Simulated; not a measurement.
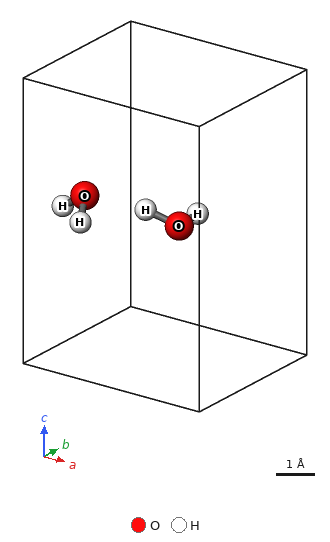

Fig. 1: The structure as given in the input (ball-and-stick view of the cell of the calculation, with the vacuum cut short, seen slightly off an axis). An atom can appear more than once, as a periodic image. Near neighbours in the periodic cell (some may lie outside the picture): O has 2 H at 0.97 to 1.01 Å; H has 1 O at 0.97 to 1.01 Å.

**Single-point calculation of H2O**

The run: single-point calculation of H2O (molecule in a box, 6 atoms in the cell). Method and program: DFT PBE, scalar-relativistic, plane waves, PAW, no spin polarisation.

The structure derives from an entry of the Crystallography Open Database. It belongs to a series of runs on one base structure; here: the molecular layer at its places in the relaxed adsorbed structure. Figures and captions count atoms from 1; the log counts them from 0 in places.

Input
```yaml
crystal:
  lattice:
    - [7.697745397, 0.0, 0.0]
    - [-3.8488726985, 6.6664430657, 0.0]
    - [0.0, 0.0, 25.7408306472]
  atoms:
    - { symbol: O, position: [0.1786567825, 0.2809099502, 0.6980684428] }
    - { symbol: H, position: [0.2076196941, 0.1933280411, 0.6762918708] }
    - { symbol: H, position: [0.0596195978, 0.2707030373, 0.6814390817] }
    - { symbol: O, position: [0.5288756692, 0.5856385071, 0.6650953064] }
    - { symbol: H, position: [0.5513170577, 0.7198282907, 0.6713908081] }
    - { symbol: H, position: [0.3962486355, 0.4896073011, 0.6815496467] }
basis:
  ecutwfc: 420
kpoints:
  mp_grid: { grid: [3, 3, 1] }
hamiltonian:
  xc: pbe
scf:
  occupations: { method: gaussian, width: 0.05 }
output:
  forces: true
  eigenvalues: true
  write_density: true
  volumetric_format: npy
efield:
  axis: 3
  dipole_correction: true
  ramp_width: 0.04
```

Launched with:
```bash
dft run input.yaml --threads 4 --pin off --max-ram 10240MiB --backend cpu --events-out ev --progress --plain --runs-dir out
```

What the program printed
```
Engine: dft, aarch64-unknown-linux-gnu
Pseudopotentials: kind: paw
Pseudopotential: O, paw, valence charge 6, recommended cutoff 420 eV (normal), O.paw
Pseudopotential: H, paw, valence charge 1, recommended cutoff 420 eV (normal), H.paw
Functional definition: PBE
  parameter kappa = 0.804
  parameter beta = 0.06672455060314922
  exchange = pbe_x(kappa = kappa, mu = beta*pi^2/3)
  correlation = pbe_c(beta = beta)
Crystal: 6 atoms, lattice volume = 1320.931 Å³
Basis set: ecut = 420 eV, 25773 PW (Γ), exchange–correlation on 108×108×360 points (8 copies of the dense FFT grid, shifted against one another)
Bands: 14, of which v1, the nominal top of the filled ones, is band 8 counted from 1 (7 counted from 0)
Symmetry: 1 space group operations
Space group: P1 (ITA 1), of the structure as read, at distance tolerance 1.1e-4 Å
k-points: 5 of 9 (time reversal used)
Non-local potential: O, projectors of the file, l = 0: 2, l = 1: 2, l = 2: 1
Non-local potential: H, projectors of the file, l = 0: 2, l = 1: 1
PAW form: soft (Blöchl's): semilocal exchange-correlation on the pseudo side does not see the compensation charge
PAW one-centre angular grid: O, 110 points (default); XC on 64 Gauss nodes
PAW one-centre angular grid: H, 110 points (default); XC on 64 Gauss nodes
Initial density: superposition of atomic densities (neutral atoms: chi_scale 0, normalization atom), corrected by the library's trained network
Initial wavefunctions: pseudopotential atomic-orbital guess
Functional: x = pbe(κ = 0.804, μ = 0.2195149727645171), c = pbe(β = 0.06672455060314922)
SCF iter   1: F=—  HF=-1198.614783 eV  |F-HF|=—  |Δ(HF+E_count)|=         —  Δρ=1.22e-3  dr2=3.73e-2  ethr=1.77e-3  p=-0.109 e·Å  D=-1.49e-2 V/Å  ΔV_dip=0.38 eV  dr2_dipole=2.05e-4  V_vac-E_F(+/−)=4.72/4.34 eV  ⟨swp⟩=8.4  Hψ=595  notcnv=0
efield: sawtooth ramp at fractional position 0.1616 (placed from the atoms, in the widest stretch of the axis that holds none; the zero of the levels goes with the place), width 0.0400; the density the first Hamiltonian is built on has a dipole p = -0.109 e·Å; the dipole correction subtracts the counter field D = -1.49e-2 V/Å, which shifts the + side's vacuum level by +0.38 eV against the − side's; the planar-averaged density in the ramp window peaks in size at 5.2e-7 e/Å³
preconditioner: auto → Resta (q_TF=auto, 1.307 Å⁻¹)  ε∞=1.1  [insulator: Δε(μ)=5.033 eV  Ē_g=10.126 eV  σ=0.050 eV  W_gap=1.00  n_scr=52 (ndim 8)  ℏωp=3.5 eV  f_vac=0.902  D(μ)=0.00/eV (n_scr^D=0)  ε∞_Penn≈1.1  vacuum switching on, ρ_ref=7.4e-3 e/Å³]
SCF iter   2: F=—  HF=-1198.603649 eV  |F-HF|=—  |Δ(HF+E_count)|=   1.11e-2  Δρ=1.06e-3  dr2=1.05e-2  ethr=2.33e-4  p=-0.082 e·Å  D=-1.13e-2 V/Å  ΔV_dip=0.29 eV  dr2_dipole=4.32e-6  V_vac-E_F(+/−)=4.46/4.17 eV  ⟨swp⟩=3.8  Hψ=194  notcnv=0  defer=8
SCF iter   3: F=—  HF=-1198.601735 eV  |F-HF|=—  |Δ(HF+E_count)|=   1.91e-3  Δρ=2.13e-4  dr2=1.28e-3  ethr=6.54e-5  p=-0.079 e·Å  D=-1.09e-2 V/Å  ΔV_dip=0.28 eV  dr2_dipole=9.69e-6  V_vac-E_F(+/−)=4.48/4.20 eV  ⟨swp⟩=2.0  Hψ=114  notcnv=0  defer=8
SCF iter   4: F=—  HF=-1198.601866 eV  |F-HF|=—  |Δ(HF+E_count)|=   1.31e-4  Δρ=6.83e-5  dr2=1.23e-4  ethr=8.01e-6  p=-0.073 e·Å  D=-9.99e-3 V/Å  ΔV_dip=0.26 eV  dr2_dipole=7.80e-7  V_vac-E_F(+/−)=4.43/4.17 eV  ⟨swp⟩=3.0  Hψ=107  notcnv=0  defer=8
SCF iter   5: F=—  HF=-1198.601987 eV  |F-HF|=—  |Δ(HF+E_count)|=   1.21e-4  Δρ=1.49e-5  dr2=2.87e-6  ethr=7.67e-7  p=-0.071 e·Å  D=-9.66e-3 V/Å  ΔV_dip=0.25 eV  dr2_dipole=1.25e-8  V_vac-E_F(+/−)=4.41/4.16 eV  ⟨swp⟩=2.0  Hψ=114  notcnv=0  defer=8
SCF iter   6: F=—  HF=-1198.601997 eV  |F-HF|=—  |Δ(HF+E_count)|=   1.01e-5  Δρ=3.17e-6  dr2=1.38e-7  ethr=1.79e-8  p=-0.070 e·Å  D=-9.62e-3 V/Å  ΔV_dip=0.25 eV  dr2_dipole=7.80e-11  V_vac-E_F(+/−)=4.41/4.16 eV  ⟨swp⟩=2.6  Hψ=104  notcnv=0  defer=8
SCF iter   7: F=-1198.601997 eV  HF=-1198.601997 eV  |F-HF|=1.07e-8  |Δ(HF+E_count)|=   2.08e-7  Δρ=1.12e-6  dr2=1.42e-8  ethr=6.25e-10  p=-0.070 e·Å  D=-9.61e-3 V/Å  ΔV_dip=0.25 eV  dr2_dipole=4.28e-11  V_vac-E_F(+/−)=4.41/4.16 eV  ⟨swp⟩=17.4  Hψ=516  notcnv=0
SCF 1 converged in 7 iterations: F = -1198.601997 eV  dr2 = 1.42e-8
  greatest PAW one-centre occupation: 0.869 electrons in one spin orbital (limit 2), on the O atom at site 0 (counted from 0), in its partial waves of l = 0
```

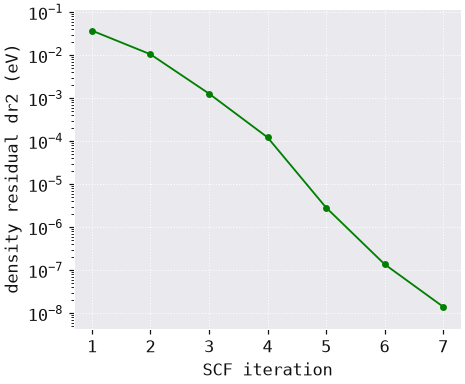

Fig. 2: Convergence of the self-consistent field: density residual dr2 against the SCF iteration. The residual falls at every step.

```
SCF converged after 7 iterations
Free energy (F): -1198.601997 eV
Harris-Foulkes:  -1198.601997 eV  (|F-HF|=1.07e-8)
Internal energy: -1198.601997 eV  (E = F + TS)
E sigma→0 (E₀):  -1198.601997 eV
Fermi energy:    -4.054788 eV
Dipole field:    D = -0.009612 V/Å  (p = -0.070163 e·Å, saw-weighted, corrected)
Work function:   Φ+ = 4.4078 eV   Φ− = 4.1604 eV
Levels:          The Fermi level and band energies are counted from a zero that moves with the ramp; work functions are not
--- Per-component energies (eV) ---
  E_band       = -218.822392
  E_kinetic    = 403.837092
  E_local      = -3426.868859  (includes V_loc(G=0)·N_el)
  E_nonlocal   = 103.004482
  E_hartree    = 1503.920821
  E_xc         = -181.254641
  E_vxc        = -231.542765  (∫ρ·V_xc dr)
  E_paw        = -319.135192  (= ΣΔE_a)
  E_vpaw       = -75.093257  (= ΣTr[D̂ρ^β])
  E_aug_tail   = 0.000054  (compensation charges beyond the density's cutoff)
  E_efield     = 0.000337  (sawtooth field / dipole correction)
  E_vefield    = -0.003199  (∫n·V_field dr)
  E_ewald      = 717.893909
  E_smearing   = -0.000000  (= −TS)
  E_closure    = -0.000000  (closes the sum)
  Σ components = -1198.601997   (vs F -1198.601997, Δ=0.00e0)
--- Forces (eV/Å), atoms counted from 1 ---
  atom   1  O     -0.10540192    -0.67077418    -0.51588720
  atom   2  H     -0.28375645     0.23611156     0.39463262
  atom   3  H      0.22977421     0.09751874     0.20421620
  atom   4  O     -0.28666977    -0.18538712     0.19169042
  atom   5  H     -0.01998467    -0.27680329     0.05342866
  atom   6  H      0.46602544     0.79933272    -0.32811147
  max |Σ_I F_I| component: 3.08e-5 eV/Å
--- Band table (eV; the first three rows and the last of 5) ---
  k-point 0: bands = ["-26.0793", "-24.1521", "-13.7167", "-12.3623", "-10.2703", "-8.6877", "-7.7242", "-6.4115", "-1.6986", "0.0946", "0.2573", "0.6974", "0.7665", "0.9884"]
  k-point 1: bands = ["-26.0793", "-24.1522", "-13.7160", "-12.3587", "-10.2759", "-8.6895", "-7.7294", "-6.4129", "-1.3531", "-0.0026", "0.4535", "0.6353", "0.7716", "1.1125"]
  k-point 2: bands = ["-26.0793", "-24.1522", "-13.7160", "-12.3588", "-10.2755", "-8.6897", "-7.7295", "-6.4133", "-1.3419", "-0.1405", "0.4615", "0.6315", "0.9905", "1.0959"]
  k-point 4: bands = ["-26.0793", "-24.1521", "-13.7170", "-12.3623", "-10.2704", "-8.6889", "-7.7240", "-6.4117", "-1.3900", "0.0313", "0.4611", "0.6224", "0.8074", "1.1300"]
```

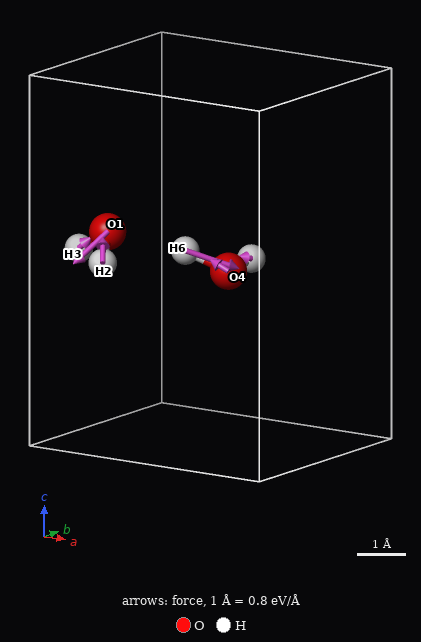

Fig. 3: Forces on the atoms as pink arrows (ball-and-stick view of the cell of the calculation, with the vacuum cut short, seen slightly off an axis; atoms are numbered from 1 in the order of the input). The largest act on H6 (0.98 eV/Å); O1 (0.85 eV/Å); H2 (0.54 eV/Å); O4 (0.39 eV/Å), among others. The geometry is not a stationary point of this energy.

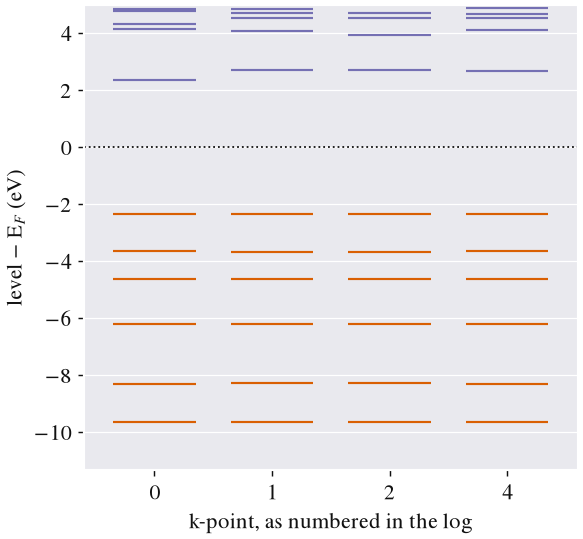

Fig. 4: Kohn–Sham levels near the Fermi level (dotted) at the few k-points that the log prints; levels within 0.02 eV of each other stand side by side. Among these points the highest filled and lowest empty levels are 4.71 eV apart, which is the gap on the mesh.

Summary

- outcome: converged
- electrons treated: 16
- free energy: −1198.6020 eV
- Fermi energy: −4.055 eV
- gap on the k-point mesh: 4.71 eV
- largest force (length of the vector): 0.982 eV/Å
- hardware: 4 threads of Arm Neoverse V2, 24 GiB of memory available, shared host
- wall time: 3 s (CPU time 11 s)
- peak memory: 1.2 GiB
